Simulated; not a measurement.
# Zr2Ni: from the listed structure to its properties, part 3 of 3

Aim: for Zr2Ni, find the equilibrium cell and see whether it has a gap, which orbitals make up the states near it and how charge is shared.

DFT r2SCAN, scalar-relativistic, plane waves, PAW. The steps go on from the part before.

**4. Static run: bands, density of states and charges**

input.yaml

```yaml
crystal:
  lattice:
    - [-3.2352096441, 3.2352096441, 2.621967821]
    - [3.2352096441, -3.2352096441, 2.621967821]
    - [3.2352096441, 3.2352096441, -2.621967821]
  atoms:
    - { symbol: Zr, position: [0.6642080442, 0.1642080442, 0.8284160883] }
    - { symbol: Zr, position: [0.1642080442, 0.3357919558, 0.5] }
    - { symbol: Zr, position: [0.3357919558, 0.8357919558, 0.1715839117] }
    - { symbol: Zr, position: [0.8357919558, 0.6642080442, 0.5] }
    - { symbol: Ni, position: [0.25, 0.25, 0.0] }
    - { symbol: Ni, position: [0.75, 0.75, 0.0] }
basis:
  ecutwfc: 500
kpoints:
  mp_grid: { grid: [10, 10, 10] }
  band_path:
    path:
      - [[0.0, 0.0, 0.0], [0.0, 0.0, 0.5], [-0.5, 0.5, 0.5], [0.0, 0.0, 0.0], [0.41420632, 0.41420632, -0.41420632]]
      - [[-0.41420632, 0.58579368, 0.41420632], [-0.5, 0.5, 0.5]]
      - [[0.0, 0.0, 0.5], [0.25, 0.25, 0.25], [0.0, 0.5, 0.0], [0.0, 0.0, 0.0]]
    npoints: 14
hamiltonian:
  xc: r2scan
scf:
  occupations: { method: gaussian, width: 0.1 }
  n_extra_bands: 15
output:
  forces: true
  stress: true
  eigenvalues: true
  populations: true
  dos: { projected: true, de: 0.02, nscf_kmesh: { grid: [15, 15, 15] } }
  bader: true
  write_density: true
  write_potential: true
  elf: true
  volumetric_format: npy
```

Command:

```bash
> dft run input.yaml --threads 1 --pin off --max-ram 2560MiB --backend cpu --events-out ev --progress --plain --runs-dir out
```

The log of the run:

```text
Warning: RAYON_NUM_THREADS=1 ignored (pool sized by the plan → 1); use --threads N
scf.n_extra_bands = 15 over 42 filled bands (N_el = 84.0): the run solves 57 bands
Engine: dft, aarch64-unknown-linux-gnu
Pseudopotentials: kind: paw
Pseudopotential: Zr, paw, valence charge 12, recommended cutoff 500 eV (meta_gga), Zr.paw
Pseudopotential: Ni, paw, valence charge 18, recommended cutoff 500 eV (meta_gga), Ni.paw
Functional definition: r2SCAN
  parameter k0 = 0.174
  parameter k1 = 0.065
  parameter a1 = 4.9479
  exchange = r2scan_x(k0 = k0, k1 = k1, a1 = a1)
  correlation = r2scan_c
Crystal: 6 atoms, lattice volume = 109.772 Å³
Basis set: ecut = 500 eV, 2829 PW (Γ), exchange–correlation on 160×160×160 points (64 copies of the dense FFT grid, shifted against one another)
Bands: 57, of which v1, the nominal top of the filled ones, is band 42 counted from 1 (41 counted from 0)
Symmetry: 16 space group operations
Space group: I4/mcm (ITA 140), of the structure as read, at distance tolerance 4.8e-5 Å
k-points: 102 of 1000
Non-local potential: Zr, projectors of the file, l = 0: 3, l = 1: 2, l = 2: 2, l = 3: 2
Non-local potential: Ni, projectors of the file, l = 0: 3, l = 1: 2, l = 2: 3, l = 3: 1
PAW form: soft (Blöchl's): semilocal exchange-correlation on the pseudo side does not see the compensation charge
PAW frozen core: Zr, regenerated for the run's functional (the file was generated under x = pbe(κ = 0.804, μ = 0.2195149727645171), c = pbe(β = 0.06672455060314922))
PAW frozen core: Ni, regenerated for the run's functional (the file was generated under x = pbe(κ = 0.804, μ = 0.2195149727645171), c = pbe(β = 0.06672455060314922))
PAW one-centre angular grid: Zr, 590 points (default); XC on 160 Gauss nodes
PAW one-centre angular grid: Ni, 590 points (default); XC on 160 Gauss nodes
Initial density: superposition of atomic densities (neutral atoms: chi_scale 0, normalization atom), corrected by the library's trained network
Initial wavefunctions: pseudopotential atomic-orbital guess
Functional: x = r2scan, c = r2scan; τ floored in thin density (d = 2e-4 eV/Å³)
SCF iter   1: F=—  HF=-28472.440656 eV  |F-HF|=—  |Δ(HF+E_count)|=         —  Δρ=3.74e-2  dr2=1.37e0  dr2_τ=1.17e-1  ethr=1.77e-3  ⟨swp⟩=5.2  Hψ=18580  notcnv=0  defer=89
preconditioner: auto → Kerker (q_TF=auto, 2.609 Å⁻¹)  [metal: Δε(μ)=0.007 eV  Ē_g=5.349 eV  σ=0.100 eV  W_gap=0.04  n_scr=34 (ndim 8)  ℏωp=21.3 eV  f_vac=0.000  D(μ)=5.67/eV (n_scr^D=46)]
SCF iter   2: F=—  HF=-28472.931169 eV  |F-HF|=—  |Δ(HF+E_count)|=   4.91e-1  Δρ=8.08e-2  dr2=5.40e0  dr2_τ=4.31e-2  ethr=1.63e-3  ⟨swp⟩=2.9  Hψ=9527  notcnv=0  defer=737  recentre
SCF iter   3: F=—  HF=-28472.578220 eV  |F-HF|=—  |Δ(HF+E_count)|=   3.53e-1  Δρ=1.52e-2  dr2=2.41e-1  dr2_τ=1.32e-3  ethr=1.63e-3  ⟨swp⟩=2.3  Hψ=7611  notcnv=0  defer=736
SCF iter   4: F=—  HF=-28472.565839 eV  |F-HF|=—  |Δ(HF+E_count)|=   1.24e-2  Δρ=7.69e-3  dr2=4.02e-2  dr2_τ=6.55e-4  ethr=2.87e-4  ⟨swp⟩=2.0  Hψ=7435  notcnv=0  defer=737
SCF iter   5: F=—  HF=-28472.563989 eV  |F-HF|=—  |Δ(HF+E_count)|=   1.85e-3  Δρ=2.35e-3  dr2=4.41e-3  dr2_τ=6.00e-5  ethr=4.79e-5  ⟨swp⟩=2.0  Hψ=6951  notcnv=0  defer=737
SCF iter   6: F=—  HF=-28472.564332 eV  |F-HF|=—  |Δ(HF+E_count)|=   3.43e-4  Δρ=1.56e-3  dr2=2.26e-3  dr2_τ=2.87e-5  ethr=5.25e-6  ⟨swp⟩=2.0  Hψ=7762  notcnv=0  defer=737
SCF iter   7: F=—  HF=-28472.564341 eV  |F-HF|=—  |Δ(HF+E_count)|=   9.20e-6  Δρ=1.06e-3  dr2=1.02e-3  dr2_τ=5.73e-6  ethr=2.69e-6  ⟨swp⟩=1.0  Hψ=5076  notcnv=0  defer=737
SCF iter   8: F=—  HF=-28472.564294 eV  |F-HF|=—  |Δ(HF+E_count)|=   4.74e-5  Δρ=5.34e-5  dr2=2.60e-6  dr2_τ=1.15e-7  ethr=1.22e-6  ⟨swp⟩=1.1  Hψ=5094  notcnv=0  defer=737
SCF iter   9: F=—  HF=-28472.564295 eV  |F-HF|=—  |Δ(HF+E_count)|=   8.09e-7  Δρ=2.76e-5  dr2=6.35e-7  dr2_τ=6.16e-9  ethr=3.09e-9  ⟨swp⟩=2.0  Hψ=9367  notcnv=0  defer=737
SCF iter  10: F=—  HF=-28472.564295 eV  |F-HF|=—  |Δ(HF+E_count)|=   1.01e-8  Δρ=1.08e-5  dr2=1.01e-7  dr2_τ=5.94e-10  ethr=7.56e-10  ⟨swp⟩=2.0  Hψ=5934  notcnv=0  defer=737
SCF iter  11: F=-28472.564295 eV  HF=-28472.564295 eV  |F-HF|=1.01e-9  |Δ(HF+E_count)|=   1.79e-9  Δρ=1.42e-6  dr2=1.92e-9  dr2_τ=8.08e-11  ethr=1.19e-10  ⟨swp⟩=11.7  Hψ=37215  notcnv=0
SCF 1 converged in 11 iterations: F = -28472.564295 eV  dr2 = 1.92e-9
NSCF: frozen V_eff on 115 k-points
NSCF: frozen V_eff on 288 k-points
SCF converged after 11 iterations
Free energy (F): -28472.564295 eV
Harris-Foulkes:  -28472.564295 eV  (|F-HF|=1.01e-9)
Internal energy: -28472.536731 eV  (E = F + TS)
E sigma→0 (E₀):  -28472.550513 eV
Entropy (-TS):   -0.027564 eV (-4.594 meV/atom)
Fermi energy:    15.361715 eV
--- Per-component energies (eV) ---
  E_band       = -1069.176940
  E_kinetic    = 1898.707256
  E_local      = -11628.002072  (includes V_loc(G=0)·N_el)
  E_nonlocal   = 1594.446405
  E_hartree    = 4760.557080
  E_xc         = -781.256686
  E_vxc        = -1080.768714  (∫ρ·V_xc dr)
  E_paw        = -15170.596909  (= ΣΔE_a)
  E_vpaw       = -1442.677626  (= ΣTr[D̂ρ^β])
  E_aug_tail   = 0.000486  (compensation charges beyond the density's cutoff)
  E_vtau       = 68.003782  (kinetic-family band-sum trace: ∫τ·v_τ [+ j·A + Jᵃ·Aᵃ] dr)
  E_ewald      = -9145.133188
  E_core_change = -1.259104  (= ΣΔE_core)
  E_smearing   = -0.027564  (= −TS)
  E_closure    = 0.000000  (closes the sum)
  Σ components = -28472.564295   (vs F -28472.564295, Δ=0.00e0)
--- Forces (eV/Å), atoms counted from 1 ---
  atom   1  Zr    -0.00072415    -0.00072415     0.00000000
  atom   2  Zr     0.00072415    -0.00072415    -0.00000000
  atom   3  Zr     0.00072415     0.00072415     0.00000000
  atom   4  Zr    -0.00072415     0.00072415    -0.00000000
  atom   5  Ni     0.00000000     0.00000000     0.00000000
  atom   6  Ni     0.00000000     0.00000000     0.00000000
  max |Σ_I F_I| component: 3.47e-18 eV/Å
--- Stress (GPa, compression-positive) ---
        0.010823       0.000000       0.000000
        0.000000       0.010823       0.000000
       -0.000000      -0.000000      -0.028131
  P = ⅓ Tr σ = -0.0022 GPa (-0.022 kbar)
--- Band table (eV; the first three rows and the last of 102) ---
  k-point 0: bands = ["-91.6498", "-91.6440", "-50.6282", "-50.5597", "-50.5443", "-50.5443", "-50.5378", "-50.5378", "-34.8378", "-34.7346", "-34.6483", "-34.6483", "-12.4719", "-12.3611", "-12.3611", "-12.3609", "-12.2406", "-12.2406", "-12.0667", "-12.0214", "-11.9546", "-11.7430", "-11.7430", "-11.6853", "8.4332", "11.4450", "11.7917", "12.0522", "12.0522", "12.7596", "12.9997", "13.0559", "13.1011", "13.7180", "13.7180", "13.9645", "14.4053", "14.4053", "14.4575", "15.1780", "15.1780", "15.4698", "15.5191", "15.7357", "15.7357", "15.8962", "17.2963", "17.3102", "17.4498", "17.8542", "17.8542", "19.5981", "20.2095", "20.2095", "20.5483", "22.2228", "22.8719"]
  k-point 1: bands = ["-91.6498", "-91.6440", "-50.6282", "-50.5597", "-50.5443", "-50.5443", "-50.5378", "-50.5378", "-34.8344", "-34.7349", "-34.6514", "-34.6482", "-12.4626", "-12.3815", "-12.3755", "-12.3617", "-12.2384", "-12.2106", "-12.0594", "-12.0023", "-11.9643", "-11.7640", "-11.7428", "-11.6893", "8.5330", "11.4991", "11.7196", "12.0927", "12.1010", "12.7071", "12.9934", "13.0018", "13.0498", "13.7219", "13.7467", "13.9018", "14.3577", "14.4482", "14.4784", "15.0725", "15.1819", "15.4049", "15.5053", "15.7354", "15.7484", "15.9357", "17.3383", "17.3818", "17.5317", "17.7949", "17.7997", "19.6609", "20.1126", "20.3019", "20.5814", "22.0190", "22.2727"]
  k-point 2: bands = ["-91.6498", "-91.6440", "-50.6283", "-50.5597", "-50.5444", "-50.5443", "-50.5378", "-50.5378", "-34.8249", "-34.7355", "-34.6602", "-34.6482", "-12.4345", "-12.4114", "-12.4081", "-12.3634", "-12.2298", "-12.1584", "-12.0448", "-11.9873", "-11.9558", "-11.8207", "-11.7435", "-11.7016", "8.8206", "11.6050", "11.6500", "12.1516", "12.2008", "12.5681", "12.7889", "12.9909", "13.0378", "13.6734", "13.7319", "13.7967", "14.1958", "14.4303", "14.5919", "14.8981", "15.2170", "15.2510", "15.5077", "15.7270", "15.7889", "15.9539", "17.4068", "17.6438", "17.6652", "17.6748", "17.7692", "19.8063", "19.8613", "20.4613", "20.6628", "21.4586", "21.7597"]
  k-point 101: bands = ["-91.6498", "-91.6440", "-50.6283", "-50.5597", "-50.5444", "-50.5444", "-50.5377", "-50.5377", "-34.7340", "-34.7340", "-34.7049", "-34.6952", "-12.6409", "-12.4808", "-12.3468", "-12.1977", "-12.1284", "-12.1284", "-12.0699", "-11.9025", "-11.9008", "-11.9008", "-11.7947", "-11.7947", "10.9915", "11.9927", "11.9927", "12.0416", "12.2075", "12.7808", "12.7808", "12.7900", "12.9333", "12.9465", "13.0659", "13.1216", "13.6922", "13.6922", "14.6207", "14.6207", "14.7396", "14.9943", "15.3236", "16.3954", "16.6897", "16.7952", "16.8712", "16.8712", "17.8818", "18.3834", "18.4936", "18.4936", "19.8558", "19.9464", "19.9464", "20.2519", "20.7018"]
--- Löwdin populations: 6 sites ---
  site symbol       q [e]
     0     Zr     11.9642
     1     Zr     11.9642
     2     Zr     11.9642
     3     Zr     11.9642
     4     Ni     17.7268
     5     Ni     17.7268
  spilling = 0.008207 (of n_electrons = 84.000000)
--- Bader charges: 6 sites ---
  site symbol  charge [e]  shift [e]
     0     Zr      0.7384     0.0000
     1     Zr      0.7384     0.0000
     2     Zr      0.7385     0.0000
     3     Zr      0.7384     0.0000
     4     Ni     -1.4774     0.0000
     5     Ni     -1.4764     0.0000
  estimated error of the sums over rays = 6.2e-4 e
```

Wall time 4.8 min (1 thread of Arm Neoverse V1, shared host); peak memory 1.6 GiB.

By site:

```
atom  Löwdin electrons  Bader charge (e)  Bader volume (Å³)
 Zr1             11.96             +0.74               18.4
 Zr2             11.96             +0.74               18.4
 Zr3             11.96             +0.74               18.4
 Zr4             11.96             +0.74               18.4
 Ni5             17.73             -1.48               18.2
 Ni6             17.73             -1.48               18.2
```

The Löwdin counts miss 0.69 of the 84 electrons, which the atomic orbitals do not span, so they are no charges.

bands.tsv at the labelled points (eV, zero at the Fermi level; the bands nearest the Fermi level):

| point | band 39 | band 40 | band 41 | band 42 | band 43 | band 44 | band 45 | band 46 |
| --- | --- | --- | --- | --- | --- | --- | --- | --- |
| Γ | -0.90 | -0.18 | -0.18 | 0.11 | 0.16 | 0.37 | 0.37 | 0.54 |
| X | -0.90 | -0.85 | -0.51 | -0.45 | 0.33 | 0.43 | 0.59 | 0.62 |
| M | -0.74 | -0.74 | -0.62 | -0.37 | -0.04 | 1.03 | 1.33 | 1.43 |
| Γ | -0.90 | -0.18 | -0.18 | 0.11 | 0.16 | 0.37 | 0.37 | 0.54 |
| Z | -0.84 | -0.60 | -0.60 | -0.59 | 0.03 | 1.08 | 1.52 | 1.64 |
| Z0 | -0.84 | -0.60 | -0.60 | -0.59 | 0.03 | 1.08 | 1.52 | 1.64 |
| M | -0.74 | -0.74 | -0.62 | -0.37 | -0.04 | 1.03 | 1.33 | 1.43 |
| X | -0.90 | -0.85 | -0.51 | -0.45 | 0.33 | 0.43 | 0.59 | 0.62 |
| P | -0.24 | -0.24 | -0.02 | -0.02 | -0.02 | -0.02 | 0.63 | 0.63 |
| N | -0.59 | -0.59 | -0.27 | -0.27 | 0.68 | 0.68 | 0.83 | 0.83 |
| Γ | -0.90 | -0.18 | -0.18 | 0.11 | 0.16 | 0.37 | 0.37 | 0.54 |

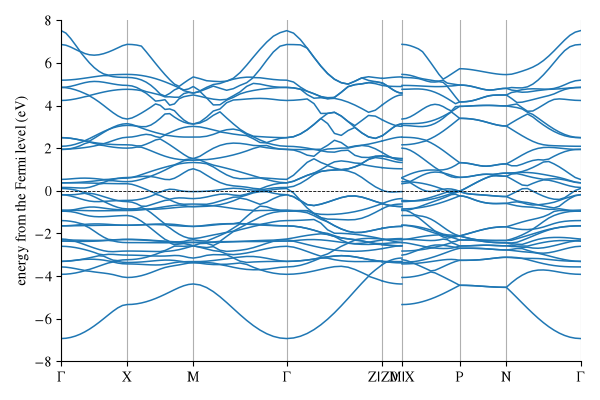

Bands along the path. Deeper bands lie below the window drawn.

Counts of states by energy window (eV from the Fermi level), total and by projection:

```csv
from,to,total,Zr 5s,Zr 4d,Ni 3d
-6,-5,0.92,0.39,0.10,0.03
-5,-4,1.24,0.33,0.33,0.07
-4,-3,6.78,1.05,2.26,3.00
-3,-2,12.42,0.32,2.13,9.52
-2,-1,6.61,0.41,2.04,3.86
-1,0,7.76,0.39,5.65,1.21
0,1,6.38,0.31,4.53,0.79
1,2,4.79,0.19,3.52,0.63
2,3,3.95,0.08,3.43,0.28
3,4,4.11,0.11,3.61,0.18
```

The solved bands begin to run out at 4.9 eV, so nothing above is shown.

A further 48 or so states lie below the table's range.

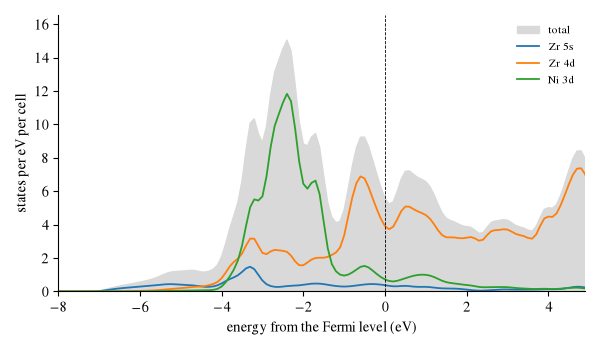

Total and projected density of states, smoothed over about 0.40 eV.

Axes a, b and c in the maps are those of this run's conventional cell (a, b, c = 6.470, 6.470, 5.244 Å).

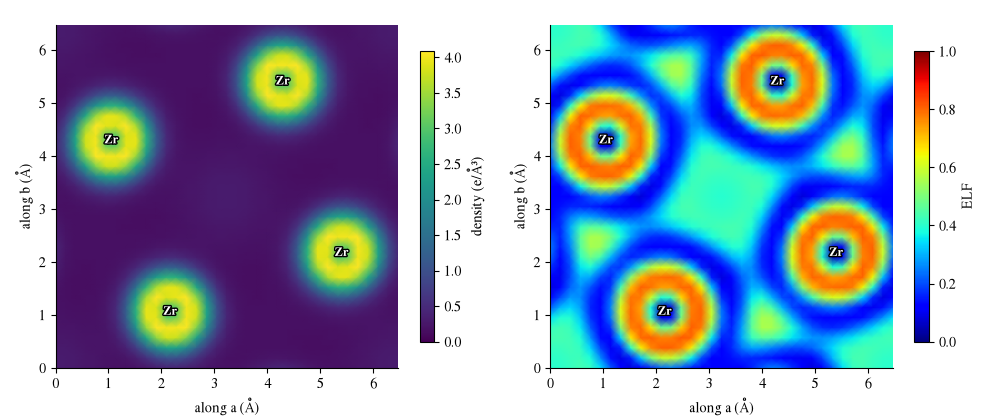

Density (left) and ELF (right) in a lattice plane of the grid's cell (edges 6.47 and 6.47 Å, at 0.000 of the third edge), which holds Zr. Only atoms in the plane are labelled. Both are smooth fields of the valence electrons: close to the nuclei they are not physical.

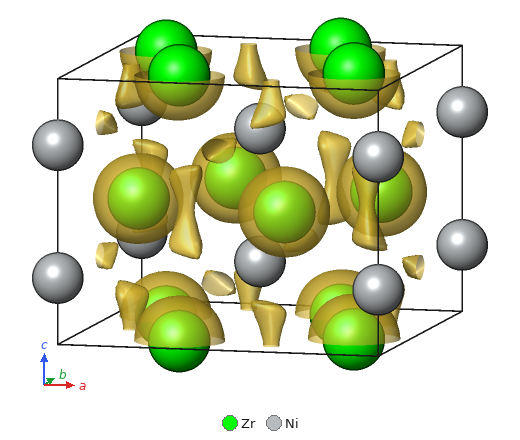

Surface of ELF = 0.54, drawn in one cell.

Maxima of ELF outside the ion cores: 0.60 between the atoms, 1.9 Å from Zr.

**5. What came out**

This closing draws on all 3 parts. Changes of volume or cell count from the first structure of part 1.

| quantity | value |
| --- | --- |
| relaxed cell (conventional) | a = 6.470 Å, b = 6.470 Å, c = 5.244 Å, α = 90.00°, β = 90.00°, γ = 90.00° |
| space group (0.01 Å) | I4/mcm (No. 140) |
| volume | 18.30 Å³/atom |
| formation energy (elements from runs with the same settings, not shown) | -0.31 eV/atom |
| gap | none (metal) |
| states at the Fermi level | 6.58 per eV per cell |
| Bader charges | Zr +0.74, Ni -1.48 e |

In words: Relaxation lowered the volume by 0.9 %. The start is a reported cell, which holds thermal expansion that this zero-temperature run lacks. Bands cross the Fermi level: a metal at this level of theory. Of the projected weight within 0.25 eV of the Fermi level, the largest part is Zr 4d (75 %). Bader charges reach 1.5 e, so charge transfer in this metal is strong. A spin-polarised run here lost its starting moments, which speaks against magnetism, though one start doesn't rule it out.
